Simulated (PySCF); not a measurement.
# AsF3 (arsenic trifluoride): TPSS/cc-pVDZ

Aim: the energy change on altering one bond length of AsF3 (arsenic trifluoride) at TPSS/cc-pVDZ, from 2 runs. The job is set up through a Python script.

The calculation is run with PySCF 2.14.0.

3 further runs of the same task are left out: 3 set aside as unsound or not needed.

**What was measured.**

From NIST CCCBDB, for the gas: dipole moment 2.59 D.

How close the calculation comes is told below.

**1. Starting point**

AsF3: 4 atoms, total charge 0, spin state singlet. SMILES: `F[As](F)F`. Geometry: relaxed at PBE0-D4/def2-TZVP.

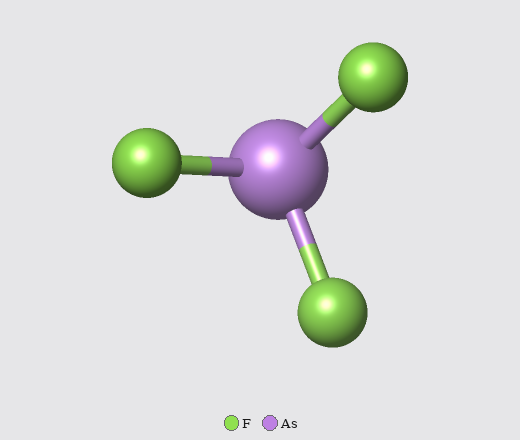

The structure, seen from a chosen angle (fluorine green, arsenic purple).

**2. The energy at TPSS/cc-pVDZ**

Input file run.py:

```python
from pyscf import gto, dft

mol = gto.M(
    atom=[
    ('F', (-0.445870, 0.395590, 1.362650)),
    ('As', (-0.461950, -0.457240, -0.125630)),
    ('F', (1.203970, -0.865930, -0.112740)),
    ('F', (-0.296160, 0.927580, -1.124280)),
],
    verbose=4,
    max_memory=1860,
    charge=0,
    basis='cc-pvdz',
)

myscf = dft.RKS(mol)
myscf.xc = 'tpss'
myscf.conv_tol = 1e-10
myscf.grids.level = 5
myscf.kernel()
if not myscf.converged:
    myscf = myscf.newton().run(myscf.mo_coeff, myscf.mo_occ)

etot = myscf.e_tot
print('E(%s) = %.9f' % ('TPSS', etot))
```

Launch:

```sh
OMP_NUM_THREADS=1 python run.py
```

The program printed:

```text
PySCF version 2.14.0

[INPUT] num. atoms = 4
[INPUT] num. electrons = 60
[INPUT] charge = 0
[INPUT] spin (= nelec alpha-beta = 2S) = 0
[INPUT] symmetry False subgroup None
[INPUT] Mole.unit = angstrom
[INPUT] Symbol           X                Y                Z      unit          X                Y                Z       unit  Magmom
[INPUT]  1 F     -0.445870000000   0.395590000000   1.362650000000 AA   -0.842572187160   0.747556757617   2.575035303639 Bohr   0.0
[INPUT]  2 As    -0.461950000000  -0.457240000000  -0.125630000000 AA   -0.872958983243  -0.864058373196  -0.237406293029 Bohr   0.0
[INPUT]  3 F      1.203970000000  -0.865930000000  -0.112740000000 AA    2.275173562193  -1.636370543045  -0.213047723283 Bohr   0.0
[INPUT]  4 F     -0.296160000000   0.927580000000  -1.124280000000 AA   -0.559661289051   1.752872158624  -2.124581287326 Bohr   0.0

[... 59 lines left out ...]
converged SCF energy = -2535.42769325869
E(TPSS) = -2535.427693259
```

It took 18 s on 1 thread of Intel Xeon Platinum 8488C (Sapphire Rapids), shared host; peak memory 0.37 GiB.

**3. The distorted shape**

Input file input.py:

```python
from pyscf import gto, dft

mol = gto.M(
    atom=[
    ('F', (-0.443458, 0.523517, 1.585896)),
    ('As', (-0.461950, -0.457240, -0.125630)),
    ('F', (1.203970, -0.865930, -0.112740)),
    ('F', (-0.296160, 0.927580, -1.124280)),
],
    charge=0,
    max_memory=1860,
    spin=0,
    verbose=3,
    basis='cc-pvdz',
)

ks = dft.RKS(mol)
ks.xc = 'tpss'
ks.conv_tol = 1e-10
ks.grids.level = 5
ks.kernel()
if not ks.converged:
    ks = ks.newton().run(ks.mo_coeff, ks.mo_occ)

energy = ks.e_tot
print('E(%s) = %.9f' % ('TPSS', energy))
```

Launch:

```sh
OMP_NUM_THREADS=1 python input.py
```

The program printed:

```text
converged SCF energy = -2535.41386986059
E(TPSS) = -2535.413869861
```

It took 15 s on 1 thread of Intel Xeon Platinum 8488C (Sapphire Rapids), shared host; peak memory 0.37 GiB.

**4. Summary of results**

Level: TPSS/cc-pVDZ.

```
                                                          quantity           value
                                         first shape: total energy  -2535.42769 Eh
                                        first shape: dipole moment          2.22 D
                                          first shape: HOMO energy        -8.15 eV
                                          first shape: LUMO energy        -1.35 eV
                                        first shape: HOMO–LUMO gap         6.80 eV
                                     distorted shape: total energy  -2535.41387 Eh
                                    distorted shape: dipole moment          2.94 D
                                      distorted shape: HOMO energy        -8.14 eV
                                      distorted shape: LUMO energy        -2.50 eV
                                    distorted shape: HOMO–LUMO gap         5.64 eV
energy change with the F1–As2 bond stretched from 1.715 to 1.973 Å        0.376 eV
```

With the F1–As2 bond stretched from 1.715 to 1.973 Å the energy rises by 0.38 eV (8.7 kcal/mol). The first shape isn't relaxed at this level, so the change isn't measured from a minimum. Experiment gives 2.59 D for the dipole moment (NIST CCCBDB), so the computed value is 0.37 D (14 %) too low.
